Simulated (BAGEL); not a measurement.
**O3 (ozone): FCI/STO-3G (density fitting with qzvpp-jkfit)**

Aim: the vertical singlet–triplet gap of O3 (ozone) at FCI/STO-3G (density fitting with qzvpp-jkfit), from 2 runs. 

The calculation is run with BAGEL 1.2.2.

9 further runs of the same task are left out: 3 that didn't finish, 6 set aside as unsound or not needed.

**Experimental background.**

Q: Where does the antisymmetric stretch lie?
A: Infrared absorption in solid neon puts ν₃ at 1039 cm⁻¹ at 6.3 K [2] and at 1040.0 cm⁻¹ at 6.5 K [3]. Ozone formed when fragments of H₂O were deposited on a substrate at 10 K absorbs at 1040 cm⁻¹ [1]. These values agree within 1 cm⁻¹, although the surroundings differ.

Q: And the symmetric stretch?
A: A weak band at 1107 cm⁻¹, seen in neon at 6.3 K after laser vaporization of amorphous Mg₂SiO₄, is assigned to ν₁; the ν₁ + ν₃ combination was not seen [2].

Q: Can these bands be compared with harmonic frequencies?
A: Not directly. They are anharmonic fundamentals, and the harmonic values lie higher, by some 50 cm⁻¹ for ν₃ and 30 cm⁻¹ for ν₁.

Q: What are the rotational constants?
A: For gaseous ¹⁷O₃, high-resolution infrared spectra give A = 3.2955, B = 0.4154 and C = 0.3682 cm⁻¹ [4]. For ¹⁶O₃ the same paper quotes 3.5000, 0.4413 and 0.3909 cm⁻¹ from earlier work [4]. Both sets belong to the (001) state, with one quantum in ν₃, and so describe neither the ground state nor the equilibrium geometry. The heavier isotope accounts for the smaller constants of ¹⁷O₃.

Q: Where is the strong ultraviolet absorption?
A: The Hartley band was found at 257 nm in ozone ice, made at 22 K by irradiating a 1:1 mixture of solid O₂ and N₂ with 1 keV electrons [5]. This is a value for a molecular solid, not for the free molecule.

Sources

[1] "Water Formation through a Quantum Tunneling Surface Reaction, OH + H2, at 10 K" (2012, arXiv:1202.1035)
[2] "Cold condensation of dust in the ISM" (2015, arXiv:1502.00388)
[3] "Separate silicate and carbonaceous solids formed from mixed atomic and molecular species diffusing in neon ice" (2020, arXiv:2002.10728)
[4] "High Resolution Infrared Spectroscopy in Support of Ozone Atmospheric Monitoring and Validation of the Potential Energy Function" (2022, doi:10.3390/molecules27030911)
[5] "Vacuum ultraviolet photoabsorption spectroscopy of space-related ices: 1 keV electron irradiation of nitrogen- and oxygen-rich ices" (2020, arXiv:2008.01783)

This is context; the session makes no direct comparison.

## 1. The system as given

O3 has 3 atoms, charge 0, and is taken as a singlet. As SMILES, `O=[O+][O-]`. The shape is that of a PBE0-D4/def2-TZVP optimisation.

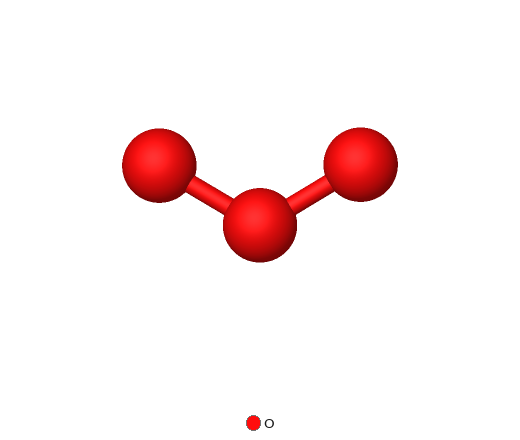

Viewed from a chosen angle; oxygen red.

## 2. The energy at FCI/STO-3G (density fitting with qzvpp-jkfit)

File input.json:

```json
{ "bagel": [

{
  "title": "molecule",
  "basis": "sto-3g",
  "df_basis": "qzvpp-jkfit",
  "angstrom": true,
  "geometry": [
    { "atom": "O", "xyz": [    0.848700,   -0.535900,    0.409500 ] },
    { "atom": "O", "xyz": [   -0.228900,   -0.317600,   -0.159400 ] },
    { "atom": "O", "xyz": [   -0.619800,    0.853500,   -0.250100 ] }
  ]
},
{ "title": "hf" },
{ "title": "fci", "nstate": 1, "ncore": 3 }

]}
```

The run is started by

```bash
$ BAGEL_NUM_THREADS=1 BAGEL input.json > input.out
```

Output:

```text
* using 1 threads per process

  ===============================================================
  ===============================================================

  *** Geometry ***

  { "atom" : "O", "xyz" : [      1.603811,     -1.012704,      0.773843 ] },
  { "atom" : "O", "xyz" : [     -0.432558,     -0.600177,     -0.301222 ] },
  { "atom" : "O", "xyz" : [     -1.171252,      1.612881,     -0.472621 ] },

  Number of auxiliary basis functions:      231

  Since a DF basis is specified, we compute 2- and 3-index integrals:
    o Being stored without compression. Storage requirement is 0.000 GB

  Number of basis functions:       15
  Number of electrons      :       24

    * METHOD: MOLECULE                             0.05

  *** RHF ***

  === Nuclear Repulsion ===
    70.6416483284

      * DIIS with orbital gradients will be used.

  === RHF iteration (sto-3g) ===
      0       -221.09418735          0.06583370           0.00
      1       -221.23229110          0.03388112           0.00
      2       -221.28123210          0.00188253           0.00
      3       -221.28182387          0.00065739           0.00
      4       -221.28190657          0.00025434           0.00
      5       -221.28191721          0.00002892           0.00
      6       -221.28191731          0.00000706           0.00
      7       -221.28191732          0.00000501           0.00
      8       -221.28191732          0.00000048           0.00
      9       -221.28191732          0.00000013           0.00
     10       -221.28191732          0.00000006           0.00
     11       -221.28191732          0.00000002           0.00
     12       -221.28191732          0.00000001           0.00
    * SCF iteration converged.

    * Permanent dipole moment:
           (    0.109426,     0.151811,     0.076200) a.u.

    * METHOD: HF                                   0.04

  ---------------------------
        FCI calculation
  ---------------------------

  Performs exactly the same way as Knowles & Handy 1984 CPL

  o alpha-beta strings
      length:           440
  o size of the space
      determinant space:  48400
      spin-adapted space: 15730

  o single displacement lists (alpha)
      length:          7920
  o single displacement lists (beta)
      length:          7920

     guess   0:   closed 111111111...         open ............

  === FCI iteration ===

      0  0      -221.28191732     2.88e-03      0.12
      1  0      -221.47589206     1.44e-03      0.12
      2  0      -221.51204280     8.13e-04      0.12
      3  0      -221.52243296     4.40e-04      0.11
      4  0      -221.52540352     2.80e-04      0.11
      5  0      -221.52667145     1.49e-04      0.11
      6  0      -221.52706308     7.46e-05      0.12
      7  0      -221.52715011     3.52e-05      0.14
      8  0      -221.52716611     1.83e-05      0.13
      9  0      -221.52717009     8.52e-06      0.11
     10  0      -221.52717122     3.91e-06      0.11
     11  0      -221.52717146     1.75e-06      0.13
     12  0      -221.52717151     8.01e-07      0.11
     13  0      -221.52717152     4.05e-07      0.11
     14  0      -221.52717152     2.44e-07      0.11
     15  0      -221.52717152     1.60e-07      0.11
     16  0      -221.52717152     9.97e-08      0.11
     17  0      -221.52717152     6.43e-08      0.11
     18  0      -221.52717152     3.80e-08      0.11
     19  0      -221.52717152     1.71e-08      0.11
    ** throwing out 1 trial vectors **
     20  0      -221.52717152     9.30e-09      0.11
    ** throwing out 1 trial vectors **
     21  0      -221.52717152     4.81e-09      0.11
    ** throwing out 1 trial vectors **
     22  0      -221.52717152     2.17e-09      0.11
    ** throwing out 1 trial vectors **
     23  0      -221.52717152     9.42e-10      0.11
    ** throwing out 1 trial vectors **
     24  0      -221.52717152     3.77e-10      0.11
    ** throwing out 1 trial vectors **
     25  0      -221.52717152     1.82e-10      0.11
    ** throwing out 1 trial vectors **
     26  0 *    -221.52717152     8.68e-11      0.10

     * ci vector, state   0, <S^2> = 0.0000
       222222222...     0.8820651444
       22222222.2..    -0.3460912929
       2222b2222a..     0.0734066027
       2222a2222b..     0.0734066027
       2222.22222..    -0.0601975883
       2222222a2.b.    -0.0527701448
       2222222b2.a.    -0.0527701448

    * METHOD: FCI                                  3.10

  ===============================================================
```

It took 3.6 s on 1 thread of Intel Xeon Platinum 8488C (Sapphire Rapids), shared host; peak memory 0.12 GiB.

## 3. The triplet, same level

File fci.json:

```json
{ "bagel": [

{
  "title": "molecule",
  "basis": "sto-3g",
  "df_basis": "qzvpp-jkfit",
  "angstrom": true,
  "geometry": [
    { "atom": "O", "xyz": [    0.848700,   -0.535900,    0.409500 ] },
    { "atom": "O", "xyz": [   -0.228900,   -0.317600,   -0.159400 ] },
    { "atom": "O", "xyz": [   -0.619800,    0.853500,   -0.250100 ] }
  ]
},
{
  "title": "hf"
},
{
  "title": "fci",
  "nstate": 1,
  "ncore": 3,
  "nspin": 2
}

]}
```

The run is started by

```bash
$ BAGEL_NUM_THREADS=1 BAGEL fci.json > fci.out
```

Output:

```text
* using 1 threads per process

  ===============================================================
  ===============================================================

  *** Geometry ***

  { "atom" : "O", "xyz" : [      1.603811,     -1.012704,      0.773843 ] },
  { "atom" : "O", "xyz" : [     -0.432558,     -0.600177,     -0.301222 ] },
  { "atom" : "O", "xyz" : [     -1.171252,      1.612881,     -0.472621 ] },

  Number of auxiliary basis functions:      231

  Since a DF basis is specified, we compute 2- and 3-index integrals:
    o Being stored without compression. Storage requirement is 0.000 GB

  Number of basis functions:       15
  Number of electrons      :       24

    * METHOD: MOLECULE                             0.03

  *** RHF ***

  === Nuclear Repulsion ===
    70.6416483284

      * DIIS with orbital gradients will be used.

  === RHF iteration (sto-3g) ===
      0       -221.09418735          0.06583370           0.00
      1       -221.23229110          0.03388112           0.00
      2       -221.28123210          0.00188253           0.00
      3       -221.28182387          0.00065739           0.00
      4       -221.28190657          0.00025434           0.00
      5       -221.28191721          0.00002892           0.00
      6       -221.28191731          0.00000706           0.00
      7       -221.28191732          0.00000501           0.00
      8       -221.28191732          0.00000048           0.00
      9       -221.28191732          0.00000013           0.00
     10       -221.28191732          0.00000006           0.00
     11       -221.28191732          0.00000002           0.00
     12       -221.28191732          0.00000001           0.00
    * SCF iteration converged.

    * Permanent dipole moment:
           (    0.109426,     0.151811,     0.076200) a.u.

    * METHOD: HF                                   0.05

  ---------------------------
        FCI calculation
  ---------------------------

  Performs exactly the same way as Knowles & Handy 1984 CPL

  o alpha-beta strings
      length:           561
  o size of the space
      determinant space:  32670
      spin-adapted space: 23166

  o single displacement lists (alpha)
      length:          1980
  o single displacement lists (beta)
      length:         19800

     guess   0:   closed 11111111....         open ........11..

  === FCI iteration ===

      0  0      -221.33976347     2.69e-03      0.06
      1  0      -221.45548215     9.37e-04      0.06
      2  0      -221.46646223     3.99e-04      0.06
      3  0      -221.46817826     1.93e-04      0.07
      4  0      -221.46863454     9.40e-05      0.08
      5  0      -221.46873904     5.48e-05      0.08
      6  0      -221.46876883     2.46e-05      0.08
      7  0      -221.46877575     1.07e-05      0.08
      8  0      -221.46877715     6.56e-06      0.08
      9  0      -221.46877754     3.53e-06      0.08
     10  0      -221.46877767     1.80e-06      0.08
     11  0      -221.46877770     8.84e-07      0.08
     12  0      -221.46877772     4.65e-07      0.08
     13  0      -221.46877772     2.92e-07      0.08
     14  0      -221.46877772     1.90e-07      0.08
     15  0      -221.46877772     1.12e-07      0.09
     16  0      -221.46877772     6.08e-08      0.08
     17  0      -221.46877772     3.65e-08      0.08
     18  0      -221.46877772     1.81e-08      0.08
     19  0      -221.46877772     8.06e-09      0.08
    ** throwing out 1 trial vectors **
     20  0      -221.46877772     3.66e-09      0.08
    ** throwing out 1 trial vectors **
     21  0      -221.46877772     1.92e-09      0.08
    ** throwing out 1 trial vectors **
     22  0      -221.46877772     9.98e-10      0.08
    ** throwing out 1 trial vectors **
     23  0      -221.46877772     4.76e-10      0.08
    ** throwing out 1 trial vectors **
     24  0      -221.46877772     2.24e-10      0.08
    ** throwing out 1 trial vectors **
     25  0 *    -221.46877772     9.37e-11      0.08

     * ci vector, state   0, <S^2> = 2.0000
       22222222aa..     0.9533193452
       2222a222a2..    -0.0903045756
       2222222baaa.     0.0818208455
       2222222aaab.     0.0618700577
       2222ab22a2.a    -0.0565803772
       22222a22aa.b     0.0564783585
       22222b22aa.a     0.0556388462
       222b2222aaa.    -0.0538511136
       222ba222a2a.     0.0533431262

    * METHOD: FCI                                  2.07

  ===============================================================
```

Wall time 2.5 s (1 thread of Intel Xeon Platinum 8488C (Sapphire Rapids), shared host); peak memory 0.092 GiB.

## 4. Results

At FCI/STO-3G (density fitting with qzvpp-jkfit), 3 core orbitals frozen:

```
                                        quantity          value
                           singlet: total energy  -221.52717 Eh
                           triplet: total energy  -221.46878 Eh
vertical energy of the triplet above the singlet       1.589 eV
```

What this shows: At this shape the triplet lies 1.59 eV (37 kcal/mol) above the singlet. In a minimal basis such a difference can be off by several eV, whatever the method.
